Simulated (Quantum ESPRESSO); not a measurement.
# Ti₂Sn: crystal structure

Ti₂Sn (space group P6₃/mmc, No. 194); a = 4.636 Å and c = 5.484 Å. Cell and atoms were relaxed with LDA in Quantum ESPRESSO.

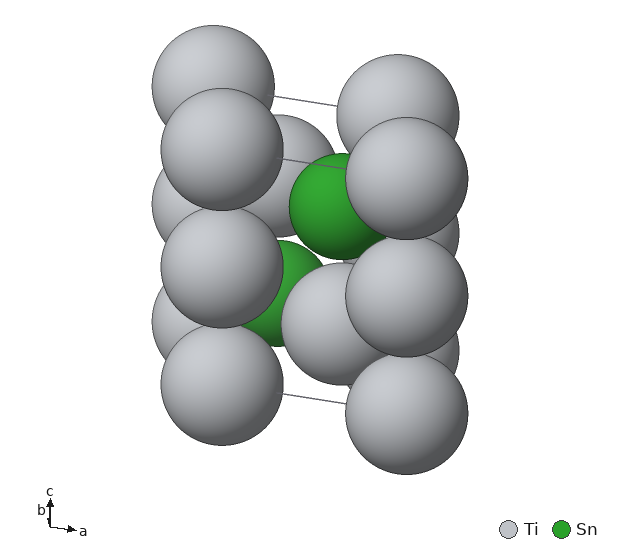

Balls are drawn so that nearest neighbours touch.

Of the 4 Ti atoms in the cell, 2 have six Ti and five Sn neighbours, five at 2.68–2.74 Å and six at 3.01 Å. The other 2 have eight Ti and six Sn neighbours, two at 2.74 Å and twelve at 3.01 Å. Around each Sn lie 11 Ti, five at 2.68–2.74 Å and six at 3.01 Å.

With 2 formula units in a cell of 102.1 Å³ the density is 6.98 g/cm³.

Run time: 4.8 min on 4 MPI ranks of Arm Neoverse V1, shared host (Quantum ESPRESSO's pw.x, cell relaxation, LDA, Ti2Sn, 6 atoms, k-mesh 6×6×6, cutoff 612.3 eV).

[This study's Quantum ESPRESSO runs used version 7.5.]
